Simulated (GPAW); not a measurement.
System: CaO, space group Fm-3m (No. 225).

The given structure:
```xyz
2
Lattice="0.0000 2.4002 2.4002 2.4002 0.0000 2.4002 2.4002 2.4002 0.0000" Properties=species:S:1:pos:R:3 pbc="T T T"
Ca    0.0000    0.0000    0.0000
O     2.4002    2.4002    2.4002
```

Computed with GPAW 26.7.0: PAW DFT in plane waves, on a grid or in atomic orbitals, no spin polarisation; elastic constants in Voigt order on the axes of the given cell. Level: PBE with D3.

- k mesh: 10×10×10
- occupations: Fermi–Dirac
- smearing width: 0.05 eV
- potentials: GPAW PAW data sets (gpaw data 1.2.1)
- wave cutoff: 800 eV
- read at: relaxed cell
- program settings: basis pw, grid held yes

The cell shown is the relaxed one, at which the result was read.

Describe the result: the Young's modulus as a function of direction in the xy, xz and yz planes.

Over all directions E runs from 183 to 200 GPa, a ratio of 1.10, so the solid is nearly isotropic. E is 200 GPa along x, y and z alike, and 183 GPa along the body diagonal x + y + z. The Hill averages are K = 111 GPa and G = 78 GPa; K/G = 1.42.

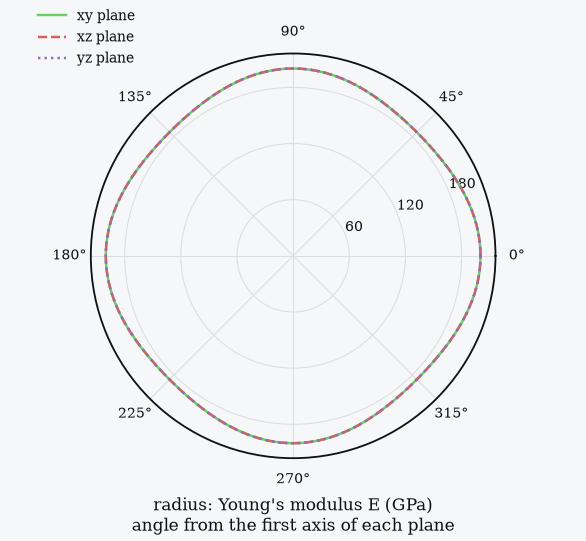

Timing: the PBE+D3 elastic-constant run behind this (2 atoms in its input) took 3.7 min of wall time on one thread of Intel Xeon Platinum 8581C (Emerald Rapids). The host was shared with other jobs, which can slow a run.
